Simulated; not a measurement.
# Electronic density of states of 1T-MgI₂ trilayer

1T-MgI₂ trilayer; a = 4.140 Å in the plane. A PBEsol calculation by the program (a plane-wave cutoff of 420 eV and 6 × 6 × 1 k-points). The curves are smoothed (Gaussian, σ = 0.13 eV). Zero is the top of the valence band. Much of the empty weight without a curve is what the projection leaves unassigned; the run counts them as Mg 3p, though other empty shells have a part in them.

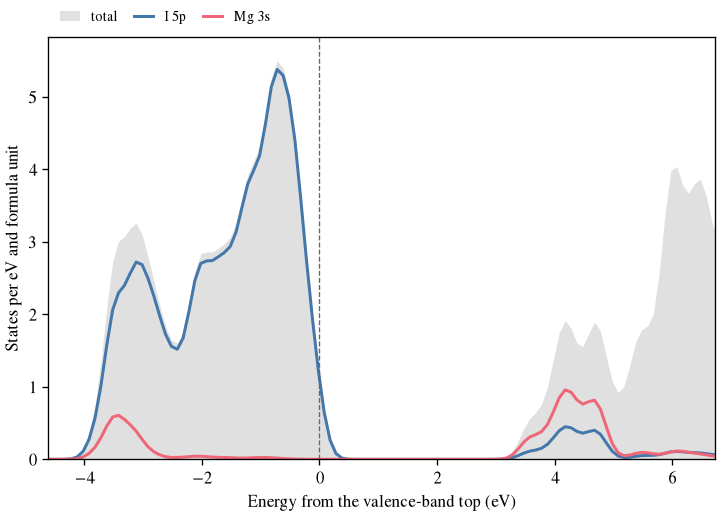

At the top of the valence band, within 1 eV of its edge, the states are nearly all I 5p (98 %). The gap is 3.5 eV wide. The upper valence band spans 4.0 eV and holds 12 electrons per formula unit.

PBEsol as a rule gives too small a gap. Spin–orbit coupling is left out; with I it would split and shift some states.

Run time: 18 s on 4 threads of Intel Xeon Platinum 8488C (Sapphire Rapids), shared host (SCF, states at listed k-points, fields at the nuclei and DOS, PBEsol, MgI2, 9 atoms, k-mesh 6×6×1, cutoff 420 eV).
